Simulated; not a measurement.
# MoS₂: two normal modes frozen in

Aim: map the energy of MoS2 (R3m, No. 160; 3 atoms in the cell) over two coordinates, and find its wells, ridges and stiffness.

Program: an electronic-structure code. Level of theory: DFT PBEsol+D3(BJ), scalar-relativistic, plane waves, PAW. These are calculated values, not measurements.

## (1) The structure to begin with

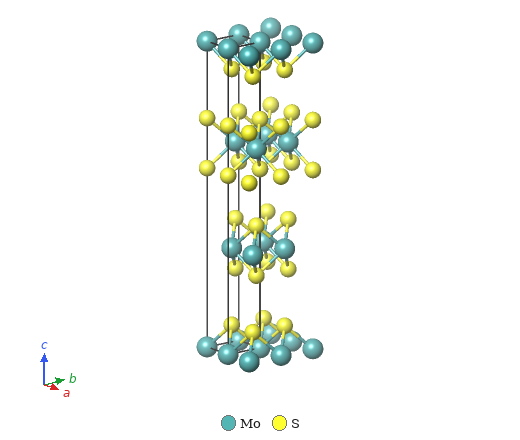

The starting structure, seen slightly off an axis (molybdenum teal, sulfur yellow). 2×2×1 cells are drawn. Atoms on the faces are drawn again on the opposite ones. The cell drawn here is the conventional one.

As a file:

```
Mo S
1.0
     1.58150    0.91308    6.12333
    -1.58150    0.91308    6.12333
     0.00000   -1.82616    6.12333
Mo S
1 2
Direct
  0.00000 0.00000 0.00000
  0.74840 0.74840 0.74840
  0.58490 0.58490 0.58490
```

The structure comes from the Crystallography Open Database.

## (2) Quick check of gap, pressure and forces

The input, input.yaml:

```yaml
crystal:
  lattice:
    - [1.5815003568, 0.9130796567, 6.12333]
    - [-1.5815003568, 0.9130796567, 6.12333]
    - [0.0, -1.8261593134, 6.12333]
  atoms:
    - { symbol: Mo, position: [0.0, 0.0, 0.0], spin: 1.0 }
    - { symbol: S, position: [0.7484, 0.7484, 0.7484] }
    - { symbol: S, position: [0.5849, 0.5849, 0.5849] }
basis:
  ecutwfc: 420
kpoints:
  mp_grid: { grid: [6, 6, 6] }
hamiltonian:
  xc: pbesol
  pseudopotentials: { kind: paw, paw: { folder: soft_1 } }
  dispersion: d3bj
scf:
  occupations: { method: gaussian, width: 0.1 }
  lower_state_search: "off"
output:
  forces: true
  stress: true
  eigenvalues: true
  populations: true
magnetization:
  spin_polarized: true
```

Launch:

```sh
> dft run input.yaml --threads 1 --pin off --max-ram 2048MiB --backend cpu --events-out ev --progress --plain --runs-dir out
```

Log (excerpt; [...] marks lines left out):

```text
[...]
SCF converged after 15 iterations
Magnetization: 0.0000 μB (13.0000 up, 13.0000 down)
Absolute magnetization: 0.0000 μB (∫|ρ↑−ρ↓|, with the PAW one-centre terms)
Spin contamination: 0.0000 ħ² per cell (⟨S²⟩ above its minimum at these occupations)
Per-site moments (μB) at R_I (Å): [(1.0575968559621443e-6, 0.9752098020362587), (-2.4083251143876224e-7, 0.9752098020362587), (-2.535897424369245e-7, 0.9753702367974847)]
Free energy (F): -6671.252912 eV
[...]
E sigma→0 (E₀):  -6671.252912 eV
Entropy (-TS):   -0.000000 eV (-0.000 meV/atom)
Fermi energy:    11.466199 eV
[...]
--- Forces (eV/Å), atoms counted from 1 ---
  atom   1  Mo     0.00000000     0.00000000    -0.00372501
  atom   2  S      0.00000000     0.00000000     1.04116119
  atom   3  S     -0.00000000    -0.00000000    -1.03743603
[...]
--- Stress (GPa, compression-positive) ---
       -1.749668       0.000000      -0.000000
        0.000000      -1.749668      -0.000000
       -0.000000      -0.000000       5.863078
  P = ⅓ Tr σ = 0.7879 GPa (7.879 kbar)
--- Band table (eV; the first three rows and the last of 64) ---
  k-point 0 ↑: bands = ["-50.4473", "-24.6562", "-24.4265", "-24.4265", "-4.2080", "-2.3438", "3.8914", "7.2907", "7.2907", "8.5028", "8.5028", "9.8532", "9.9638", "13.0597", "13.0597", "13.5954", "13.5954", "16.3242"]
[...]
--- Löwdin populations: 3 sites ---
  site symbol       q [e]    m [muB]
     0     Mo     13.7639     0.0000
     1      S      6.0106    -0.0000
     2      S      6.0139    -0.0000
  spilling = 0.008139 (of n_electrons = 26.000000)
```

It took 21 s on 1 thread of Arm Neoverse N1, shared host; peak memory 0.33 GiB.

Per atom:

```tsv
atom	Löwdin electrons
Mo1	13.76
S2	6.01
S3	6.01
```

The Löwdin counts miss 0.21 of the 26 electrons, which the atomic orbitals do not span, so they are no charges.

Read-out: pressure 0.8 GPa, largest force 1.04 eV/Å, gap on this mesh 0.62 eV. Stress or forces are large, so a loose relaxation on a coarse mesh comes first.

## (3) A loose first relaxation

The input, input.yaml:

```yaml
crystal:
  lattice:
    - [1.5815003568, 0.9130796567, 6.12333]
    - [-1.5815003568, 0.9130796567, 6.12333]
    - [0.0, -1.8261593134, 6.12333]
  atoms:
    - { symbol: Mo, position: [0.0, 0.0, 0.0] }
    - { symbol: S, position: [0.7484, 0.7484, 0.7484] }
    - { symbol: S, position: [0.5849, 0.5849, 0.5849] }
basis:
  ecutwfc: 420
kpoints:
  mp_grid: { grid: [9, 9, 9] }
hamiltonian:
  xc: pbesol
  pseudopotentials: { kind: paw, paw: { folder: soft_1 } }
  dispersion: d3bj
scf:
  occupations: { method: gaussian, width: 0.1 }
output:
  forces: true
  stress: true
  eigenvalues: true
relax:
  adjacent_minimum: "off"
  f_tol: 0.05
  max_steps: 80
  cell: { stress_tol: 0.5 }
```

Launch:

```sh
> dft run input.yaml --threads 1 --pin off --max-ram 2048MiB --backend cpu --events-out ev --progress --plain --runs-dir out
```

Log:

```text
Warning: <dir> the record states the generating functional pbe (its physics header spells it `PBE`), which answers neither for hamiltonian.xc's functional nor for the pbesol family's — results may be inconsistent (PPs are generated against a specific XC)
Warning: <dir> the record states the generating functional pbe (its physics header spells it `PBE`), which answers neither for hamiltonian.xc's functional nor for the pbesol family's — results may be inconsistent (PPs are generated against a specific XC)
Warning: RAYON_NUM_THREADS=1 ignored (pool sized by the plan → 1); use --threads N
basis.fft_grid_basis auto: the FFT boxes are laid along the combinations [[1, 0, -1], [0, 1, -1], [0, 0, 1]] of the cell's own vectors, 3.163, 3.163 and 6.390 Å long. The dense box has 24×24×45 points. Along the cell's own vectors, as sized, it would have 45×45×45, 3.52 times as many. Of the 6 symmetry operations that the crystal satisfies within crystal.symmetry.tolerance (time reversal apart; of a slab, those that keep its plane) the dense box along the cell's own vectors carries 6, and the one as laid loses 4 of those. basis.fft_grid_basis: typed keeps the cell's own vectors: state it where this run's energies or levels are differenced outside the engine with another run's, or held beside a run that keeps those vectors.
Engine: dft, aarch64-unknown-linux-gnu
Pseudopotentials: kind: paw
Pseudopotential: Mo, paw, valence charge 14, recommended cutoff 420 eV (normal), <dir>
Pseudopotential: S, paw, valence charge 6, recommended cutoff 420 eV (normal), <dir>
Functional definition: PBEsol
  exchange = pbesol_x
  correlation = pbesol_c
Crystal: 3 atoms, lattice volume = 53.054 Å³
Basis set: ecut = 420 eV, 1011 PW (Γ), FFT grids on a1−a3, a2−a3, a3, exchange–correlation on 48×48×90 points (8 copies of the dense FFT grid, shifted against one another)
Bands: 17, of which v1, the nominal top of the filled ones, is band 13 counted from 1 (12 counted from 0)
Symmetry: 6 space group operations
Space group: R3m (ITA 160), of the structure as read, at distance tolerance 3.8e-5 Å
k-points: 85 of 729 (time reversal used)
Non-local potential: Mo, projectors of the file, l = 0: 3, l = 1: 2, l = 2: 2, l = 3: 1
Non-local potential: S, projectors of the file, l = 0: 2, l = 1: 2, l = 2: 1
PAW form: soft (Blöchl's): semilocal exchange-correlation on the pseudo side does not see the compensation charge
PAW frozen core: Mo, regenerated for the run's functional, and the local potential with it (the file was generated under x = pbe(κ = 0.804, μ = 0.2195149727645171), c = pbe(β = 0.06672455060314922))
PAW frozen core: S, regenerated for the run's functional, and the local potential with it (the file was generated under x = pbe(κ = 0.804, μ = 0.2195149727645171), c = pbe(β = 0.06672455060314922))
PAW one-centre angular grid: Mo, 590 points (default); XC on 64 Gauss nodes
PAW one-centre angular grid: S, 110 points (default); XC on 64 Gauss nodes
Initial density: superposition of atomic densities (chi_scale 0.1, normalization cell, long waves kept (reshape's long-wave potential 0.07 eV rms))
Initial wavefunctions: pseudopotential atomic-orbital guess
Functional: x = pbesol(κ = 0.804, μ = 0.12345679012345678), c = pbesol(β = 0.046)
SCF iter   1: F=—  HF=-6672.047328 eV  |F-HF|=—  |Δ(HF+E_count)|=         —  Δρ=6.12e-2  dr2=2.40e0  ethr=3.10e-3  ⟨swp⟩=6.3  Hψ=8716  notcnv=0
preconditioner: auto → none  [insulator: Δε(μ)=0.408 eV  Ē_g=8.785 eV  σ=0.100 eV  W_gap=0.99  n_scr=16 (ndim 8)  ℏωp=21.6 eV  f_vac=0.003  D(μ)=0.00/eV (n_scr^D=0)  ε∞_Penn≈7.1]
SCF iter   2: F=—  HF=-6671.354266 eV  |F-HF|=—  |Δ(HF+E_count)|=   6.93e-1  Δρ=2.54e-2  dr2=5.68e-1  ethr=3.10e-3  ⟨swp⟩=3.0  Hψ=3683  notcnv=0
SCF iter   3: F=—  HF=-6671.269588 eV  |F-HF|=—  |Δ(HF+E_count)|=   8.47e-2  Δρ=1.32e-2  dr2=8.00e-2  ethr=2.19e-3  ⟨swp⟩=2.5  Hψ=2205  notcnv=0
SCF iter   4: F=—  HF=-6671.257222 eV  |F-HF|=—  |Δ(HF+E_count)|=   1.24e-2  Δρ=5.40e-3  dr2=1.79e-2  ethr=3.08e-4  ⟨swp⟩=1.4  Hψ=1850  notcnv=0
SCF iter   5: F=—  HF=-6671.253822 eV  |F-HF|=—  |Δ(HF+E_count)|=   3.40e-3  Δρ=9.82e-4  dr2=5.53e-4  ethr=6.90e-5  ⟨swp⟩=2.2  Hψ=1937  notcnv=0
SCF iter   6: F=—  HF=-6671.253739 eV  |F-HF|=—  |Δ(HF+E_count)|=   8.32e-5  Δρ=1.26e-4  dr2=1.22e-5  ethr=2.13e-6  ⟨swp⟩=2.3  Hψ=2416  notcnv=0
SCF iter   7: F=—  HF=-6671.253739 eV  |F-HF|=—  |Δ(HF+E_count)|=   6.13e-8  Δρ=2.10e-5  dr2=1.90e-7  ethr=4.69e-8  ⟨swp⟩=2.2  Hψ=2359  notcnv=0
SCF iter   8: F=-6671.253739 eV  HF=-6671.253739 eV  |F-HF|=5.04e-9  |Δ(HF+E_count)|=   3.25e-9  Δρ=3.01e-6  dr2=6.59e-9  ethr=3.85e-10  ⟨swp⟩=7.8  Hψ=7704  notcnv=0
SCF 1 converged in 8 iterations: F = -6671.253739 eV  dr2 = 6.59e-9
relax step   1: F+E_penalty+E_count = -6671.25373867 eV  Δ(F+E_penalty+E_count) = +0.000e0 eV  max|allowed force component| = 1.033e0 eV/Å  Δτ_max = 0.0000 Å  P = +0.790 GPa  Ω = 53.054 Å³  (8 SCF iters, dr2 threshold 1.00e-7 eV, accepted)
Crystal: 3 atoms, lattice volume = 46.663 Å³
Basis set: ecut = 420 eV, 919 PW (Γ), FFT grids on a1−a3, a2−a3, a3, exchange–correlation on 48×48×90 points (8 copies of the dense FFT grid, shifted against one another)
Initial density: handed on by an earlier stage of this run
Initial wavefunctions: those handed on with the density
iter 1 solved again at ethr=7.88e-4 eV; its pass at ethr=3.10e-3 eV (dr2=2.05e-1 eV) is discarded
SCF iter   1: F=—  HF=-6671.317289 eV  |F-HF|=—  |Δ(HF+E_count)|=         —  Δρ=1.55e-2  dr2=2.07e-1  ethr=7.88e-4  ⟨swp⟩=1.1  Hψ=10342  notcnv=0
preconditioner: auto → none  [insulator: Δε(μ)=0.592 eV  Ē_g=8.497 eV  σ=0.100 eV  W_gap=1.00  n_scr=10 (ndim 8)  ℏωp=23.1 eV  f_vac=0.000  D(μ)=0.00/eV (n_scr^D=0)  ε∞_Penn≈8.4]
SCF iter   2: F=—  HF=-6671.270225 eV  |F-HF|=—  |Δ(HF+E_count)|=   4.71e-2  Δρ=6.60e-3  dr2=2.19e-2  ethr=7.88e-4  ⟨swp⟩=2.9  Hψ=2590  notcnv=0
SCF iter   3: F=—  HF=-6671.265655 eV  |F-HF|=—  |Δ(HF+E_count)|=   4.57e-3  Δρ=3.48e-3  dr2=2.70e-3  ethr=8.43e-5  ⟨swp⟩=2.1  Hψ=2219  notcnv=0
SCF iter   4: F=—  HF=-6671.265273 eV  |F-HF|=—  |Δ(HF+E_count)|=   3.82e-4  Δρ=5.45e-4  dr2=2.14e-4  ethr=1.04e-5  ⟨swp⟩=2.4  Hψ=2135  notcnv=0
SCF iter   5: F=—  HF=-6671.265251 eV  |F-HF|=—  |Δ(HF+E_count)|=   2.21e-5  Δρ=6.77e-5  dr2=2.12e-6  ethr=8.22e-7  ⟨swp⟩=2.3  Hψ=2092  notcnv=0
SCF iter   6: F=-6671.265251 eV  HF=-6671.265251 eV  |F-HF|=2.69e-10  |Δ(HF+E_count)|=   9.96e-8  Δρ=1.92e-5  dr2=7.21e-8  ethr=1.15e-9  ⟨swp⟩=8.5  Hψ=8154  notcnv=0
SCF 2 converged in 6 iterations: F = -6671.265251 eV  dr2 = 7.21e-8
relax step   2: F+E_penalty+E_count = -6671.26525139 eV  Δ(F+E_penalty+E_count) = -1.151e-2 eV  max|allowed force component| = 7.334e-1 eV/Å  Δτ_max = 0.1932 Å  P = +2.427 GPa  Ω = 46.663 Å³  energy of the carried Pulay correction = +1.345e-3 eV  (6 SCF iters, dr2 threshold 3.00e-7 eV, accepted)
Crystal: 3 atoms, lattice volume = 49.416 Å³
Basis set: ecut = 420 eV, 973 PW (Γ), FFT grids on a1−a3, a2−a3, a3, exchange–correlation on 48×48×90 points (8 copies of the dense FFT grid, shifted against one another)
iter 1 solved again at ethr=2.22e-4 eV; its pass at ethr=3.10e-3 eV (dr2=5.78e-2 eV) is discarded
SCF iter   1: F=—  HF=-6671.375730 eV  |F-HF|=—  |Δ(HF+E_count)|=         —  Δρ=6.36e-3  dr2=6.09e-2  ethr=2.22e-4  ⟨swp⟩=1.9  Hψ=9517  notcnv=0
preconditioner: auto → none  [insulator: Δε(μ)=0.790 eV  Ē_g=8.372 eV  σ=0.100 eV  W_gap=1.00  n_scr=16 (ndim 8)  ℏωp=22.4 eV  f_vac=0.005  D(μ)=0.00/eV (n_scr^D=0)  ε∞_Penn≈8.2]
SCF iter   2: F=—  HF=-6671.363551 eV  |F-HF|=—  |Δ(HF+E_count)|=   1.22e-2  Δρ=2.66e-3  dr2=4.09e-3  ethr=2.22e-4  ⟨swp⟩=2.0  Hψ=2347  notcnv=0
SCF iter   3: F=—  HF=-6671.362508 eV  |F-HF|=—  |Δ(HF+E_count)|=   1.04e-3  Δρ=1.26e-3  dr2=4.51e-4  ethr=1.57e-5  ⟨swp⟩=2.6  Hψ=2488  notcnv=0
SCF iter   4: F=—  HF=-6671.362475 eV  |F-HF|=—  |Δ(HF+E_count)|=   3.25e-5  Δρ=2.85e-4  dr2=2.06e-5  ethr=1.73e-6  ⟨swp⟩=2.4  Hψ=2236  notcnv=0
SCF iter   5: F=—  HF=-6671.362476 eV  |F-HF|=—  |Δ(HF+E_count)|=   4.99e-7  Δρ=4.62e-5  dr2=6.84e-7  ethr=7.93e-8  ⟨swp⟩=2.2  Hψ=2095  notcnv=0
SCF iter   6: F=-6671.362476 eV  HF=-6671.362476 eV  |F-HF|=2.06e-9  |Δ(HF+E_count)|=   7.06e-8  Δρ=5.99e-6  dr2=1.24e-8  ethr=1.15e-9  ⟨swp⟩=7.3  Hψ=7231  notcnv=0
SCF 3 converged in 6 iterations: F = -6671.362476 eV  dr2 = 1.24e-8
relax step   3: F+E_penalty+E_count = -6671.36247576 eV  Δ(F+E_penalty+E_count) = -9.722e-2 eV  max|allowed force component| = 1.030e-1 eV/Å  Δτ_max = 0.0625 Å  P = -1.148 GPa  Ω = 49.416 Å³  energy of the carried Pulay correction = +7.451e-4 eV  (6 SCF iters, dr2 threshold 3.00e-7 eV, accepted)
Crystal: 3 atoms, lattice volume = 48.739 Å³
Basis set: ecut = 420 eV, 961 PW (Γ), FFT grids on a1−a3, a2−a3, a3, exchange–correlation on 48×48×90 points (8 copies of the dense FFT grid, shifted against one another)
iter 1 solved again at ethr=3.96e-6 eV; its pass at ethr=3.10e-3 eV (dr2=1.03e-3 eV) is discarded
SCF iter   1: F=—  HF=-6671.366238 eV  |F-HF|=—  |Δ(HF+E_count)|=         —  Δρ=1.59e-3  dr2=9.56e-4  ethr=3.96e-6  ⟨swp⟩=2.1  Hψ=10231  notcnv=0
preconditioner: auto → none  [insulator: Δε(μ)=0.654 eV  Ē_g=8.409 eV  σ=0.100 eV  W_gap=1.00  n_scr=16 (ndim 8)  ℏωp=22.6 eV  f_vac=0.001  D(μ)=0.00/eV (n_scr^D=0)  ε∞_Penn≈8.2]
SCF iter   2: F=—  HF=-6671.366030 eV  |F-HF|=—  |Δ(HF+E_count)|=   2.08e-4  Δρ=7.06e-4  dr2=2.86e-4  ethr=3.68e-6  ⟨swp⟩=2.0  Hψ=2035  notcnv=0
SCF iter   3: F=—  HF=-6671.366000 eV  |F-HF|=—  |Δ(HF+E_count)|=   3.02e-5  Δρ=3.19e-4  dr2=3.97e-5  ethr=1.10e-6  ⟨swp⟩=2.1  Hψ=2016  notcnv=0
SCF iter   4: F=—  HF=-6671.365996 eV  |F-HF|=—  |Δ(HF+E_count)|=   3.74e-6  Δρ=4.06e-5  dr2=1.27e-6  ethr=1.53e-7  ⟨swp⟩=2.6  Hψ=2181  notcnv=0
iter 5 did not close the SCF: its close was put off for the readings that it lacked (scf_convergence_deferred on its scf_iter line)
SCF iter   5: F=-6671.365996 eV  HF=-6671.365996 eV  |F-HF|=6.40e-9  |Δ(HF+E_count)|=   1.87e-7  Δρ=8.29e-6  dr2=2.53e-8  ethr=4.90e-9  ⟨swp⟩=2.1  Hψ=2107  notcnv=0
SCF iter   6: F=-6671.365996 eV  HF=-6671.365996 eV  |F-HF|=1.13e-10  |Δ(HF+E_count)|=   5.47e-9  Δρ=1.63e-6  dr2=4.00e-10  ethr=9.71e-11  ⟨swp⟩=3.3  Hψ=6387  notcnv=0
SCF 4 converged in 6 iterations: F = -6671.365996 eV  dr2 = 4.00e-10
relax step   4: F+E_penalty+E_count = -6671.36599576 eV  Δ(F+E_penalty+E_count) = -3.520e-3 eV  max|allowed force component| = 7.285e-3 eV/Å  Δτ_max = 0.0148 Å  P = -0.068 GPa  Ω = 48.739 Å³  energy of the carried Pulay correction = +8.897e-4 eV  (6 SCF iters, dr2 threshold 3.00e-7 eV, accepted)
Initial wavefunctions: pseudopotential atomic-orbital guess (no wavefunctions were taken with the density)
iter 1 solved again at ethr=9.69e-7 eV; its pass at ethr=3.10e-3 eV (dr2=2.52e-4 eV) is discarded
SCF iter   1: F=—  HF=-6671.365207 eV  |F-HF|=—  |Δ(HF+E_count)|=         —  Δρ=1.06e-4  dr2=7.15e-7  ethr=9.69e-7  ⟨swp⟩=3.6  Hψ=12810  notcnv=0
eigensolver tolerance schedule: the retry pair's looser diagonalisation over-reported the residual by 351.60 of it (diagonalisation noise at 0.12 of the residual, at the tolerance the schedule requests for it); recorded, not acted on — ethr = c·dr2/N_el stays at c = 1.0e-1
preconditioner: auto → none  [insulator: Δε(μ)=0.656 eV  Ē_g=8.405 eV  σ=0.100 eV  W_gap=1.00  n_scr=16 (ndim 8)  ℏωp=22.6 eV  f_vac=0.001  D(μ)=0.00/eV (n_scr^D=0)  ε∞_Penn≈8.2]
SCF iter   2: F=—  HF=-6671.365207 eV  |F-HF|=—  |Δ(HF+E_count)|=   2.23e-7  Δρ=5.23e-5  dr2=1.88e-7  ethr=2.75e-9  ⟨swp⟩=3.2  Hψ=3028  notcnv=0
SCF iter   3: F=—  HF=-6671.365208 eV  |F-HF|=—  |Δ(HF+E_count)|=   3.34e-7  Δρ=1.15e-5  dr2=8.04e-8  ethr=7.24e-10  ⟨swp⟩=2.1  Hψ=2132  notcnv=0
iter 4 did not close the SCF: its close was put off for the readings that it lacked (scf_convergence_deferred on its scf_iter line)
SCF iter   4: F=-6671.365208 eV  HF=-6671.365208 eV  |F-HF|=2.04e-10  |Δ(HF+E_count)|=   9.29e-9  Δρ=2.12e-6  dr2=8.98e-10  ethr=3.09e-10  ⟨swp⟩=2.0  Hψ=2039  notcnv=0
iter 5 did not close the SCF: its close was put off for the readings that it lacked (scf_convergence_deferred on its scf_iter line)
SCF iter   5: F=-6671.365208 eV  HF=-6671.365208 eV  |F-HF|=2.36e-11  |Δ(HF+E_count)|=  2.16e-10  Δρ=6.32e-7  dr2=1.10e-10  ethr=3.46e-12  ⟨swp⟩=2.9  Hψ=2780  notcnv=0
SCF iter   6: F=-6671.365208 eV  HF=-6671.365208 eV  |F-HF|=1.09e-11  |Δ(HF+E_count)|=  3.64e-11  Δρ=1.17e-7  dr2=1.06e-11  ethr=1.00e-12  ⟨swp⟩=3.7  Hψ=5945  notcnv=0
SCF 5 converged in 6 iterations: F = -6671.365208 eV  dr2 = 1.06e-11
relax step   5: F+E_penalty+E_count = -6671.36520752 eV  Δ(F+E_penalty+E_count) = +7.882e-4 eV  max|allowed force component| = 7.249e-3 eV/Å  Δτ_max = 0.0000 Å  P = -0.072 GPa  Ω = 48.739 Å³  stress off target by 1.71e-1 GPa  SCF on the basis re-selected at this cell (its energy is not comparable with the rows above)  (6 SCF iters)
basis re-selected at this cell: Δ(F+E_penalty+E_count) = +7.882e-4 eV, ΔP = -0.004 GPa vs the last step (what re-selecting the basis moved, of the pressure what is left beyond the Pulay correction that the steps carried, after the strain that the cell walked since its last selection, with what the two solves' SCF thresholds leave and, on support functions, any second-order correction that the steps lacked; it is no measure of the basis error at this ecutwfc). This SCF's stress stands 1.71e-1 GPa from its target on what of the cell is left free (relax.cell.stress_tol is 5.00e-1 GPa) and its largest allowed force component is 7.25e-3 eV/Å (relax.f_tol is 5.00e-2 eV/Å): within both
SCF converged after 6 iterations
Free energy (F): -6671.365208 eV
Harris-Foulkes:  -6671.365208 eV  (|F-HF|=1.09e-11)
Internal energy: -6671.365208 eV  (E = F + TS)
E sigma→0 (E₀):  -6671.365208 eV
Entropy (-TS):   -0.000000 eV (-0.000 meV/atom)
Fermi energy:    12.999442 eV
--- Per-component energies (eV) ---
  E_band       = -118.637405
  E_kinetic    = 637.236087
  E_local      = -1718.494501  (includes V_loc(G=0)·N_el)
  E_nonlocal   = 219.388578
  E_hartree    = 655.085063
  E_xc         = -353.096520
  E_vxc        = -386.886784  (∫ρ·V_xc dr)
  E_paw        = -4338.786916  (= ΣΔE_a)
  E_vpaw       = -180.050906  (= ΣTr[D̂ρ^β])
  E_aug_tail   = 0.000041  (compensation charges beyond the density's cutoff)
  E_ewald      = -1771.815360
  E_disp       = -1.214878  (pairwise vdW)
  E_core_change = 0.333199  (= ΣΔE_core)
  E_smearing   = -0.000000  (= −TS)
  E_closure    = -0.000000  (closes the sum)
  Σ components = -6671.365208   (vs F -6671.365208, Δ=0.00e0)
--- Forces (eV/Å), atoms counted from 1 ---
  atom   1  Mo     0.00000000    -0.00000000     0.00724915
  atom   2  S     -0.00000000     0.00000000    -0.00251174
  atom   3  S      0.00000000    -0.00000000    -0.00473737
  max |Σ_I F_I| component: 3.51e-8 eV/Å
--- Stress (GPa, compression-positive) ---
       -0.022527       0.000000      -0.000000
        0.000000      -0.022527      -0.000000
       -0.000000      -0.000000      -0.170538
  P = ⅓ Tr σ = -0.0719 GPa (-0.719 kbar)
--- Band table (eV; the first three rows and the last of 85) ---
  k-point 0: bands = ["-48.9530", "-23.1821", "-22.8809", "-22.8809", "-2.9679", "-0.8817", "4.9638", "9.1024", "9.1024", "10.2255", "10.2255", "11.0039", "11.7522", "14.5100", "14.5100", "15.0486", "15.0486"]
  k-point 1: bands = ["-48.9471", "-23.1708", "-22.9377", "-22.8937", "-2.7609", "-0.8291", "5.2028", "8.6855", "9.3153", "9.6344", "9.9126", "11.0139", "11.7600", "14.3810", "14.5478", "14.7499", "14.9197"]
  k-point 2: bands = ["-48.9322", "-23.1419", "-23.0795", "-22.9259", "-2.1901", "-0.6828", "5.7268", "7.8601", "8.5786", "9.2816", "9.8812", "10.8588", "11.1177", "13.6752", "14.4601", "15.0898", "15.3605"]
  k-point 84: bands = ["-48.9471", "-23.1711", "-22.9377", "-22.8937", "-2.2177", "-1.6673", "6.7979", "8.1049", "8.6404", "9.2711", "9.9890", "10.3525", "12.1910", "14.4711", "14.5148", "14.7231", "15.0884"]
--- Relaxed structure (4 steps of the walk, 4 accepted, 1 SCFs on fresh bases) ---
  F+E_penalty+E_count = -6671.36520752 eV   max|allowed force component| = 7.249e-3 eV/Å   (the final SCF, on the basis selected at the relaxed cell)
  cell:  # Å, volume = 48.7388 Å³
    - [1.557742911866791, 0.8993632894945235, 5.798190399148349]
    - [-1.557742911866791, 0.8993632894945235, 5.798190399148349]
    - [-3.702243092469785e-17, -1.798726578989047, 5.798190399148349]
  atoms:
    - { symbol: Mo, position: [2.8340970786274525e-5, 2.8340970786274498e-5, 2.834097078627451e-5] }
    - { symbol: S, position: [0.7563076283556792, 0.7563076283556792, 0.7563076283556792] }
    - { symbol: S, position: [0.5769640306735346, 0.5769640306735346, 0.5769640306735346] }
```

Wall time 80 s (1 thread of Arm Neoverse N1, shared host); peak memory 0.39 GiB.

Relaxation path:

```
step  E - E(step 1) (eV/cell)  largest force component (eV/Å)  pressure (GPa)  volume (Å³)
   1                   0.0000                          1.0333            0.79        53.05
   2                  -0.0115                          0.7334            2.43        46.66
   3                  -0.1087                          0.1030           -1.15        49.42
   4                  -0.1123                          0.0073           -0.07        48.74
   5                  -0.1115                          0.0072           -0.07        48.74
```

Step 1 is the start. Step 5 repeats the geometry before it on a plane-wave basis chosen anew for that cell, so its energy need not be comparable with the rows above.

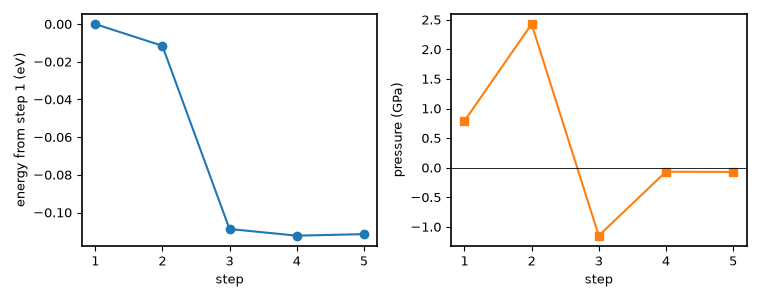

Energy and pressure along the relaxation.

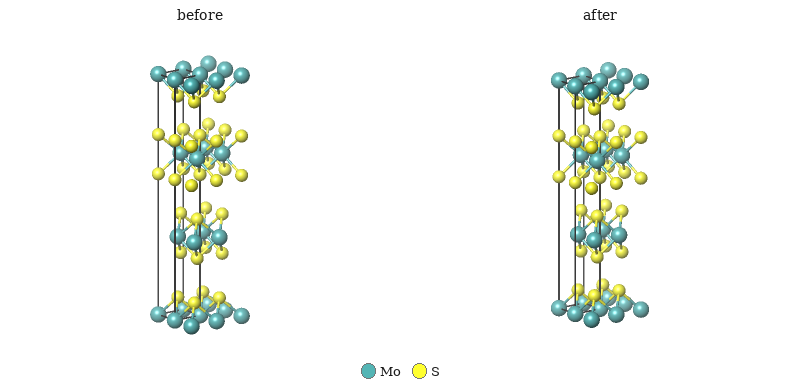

The structure before (left) and after (right) the relaxation, drawn at the same scale.

Lengths and angles in the start's conventional setting:

|  | before | after | change |
| --- | --- | --- | --- |
| a (Å) | 3.163 | 3.115 | -1.5 % |
| b (Å) | 3.163 | 3.115 | -1.5 % |
| c (Å) | 18.370 | 17.395 | -5.3 % |
| volume (Å³/atom) | 17.68 | 16.25 | -8.1 % |
| shortest distance (Å) | 2.364 | 2.380 | +0.7 % |
| space group (0.01 Å) | R3m | R3m | same |

The run keeps the 6 symmetry operations of the start, so it could not have lowered the symmetry.

(Part 1 of 4 ends here.)
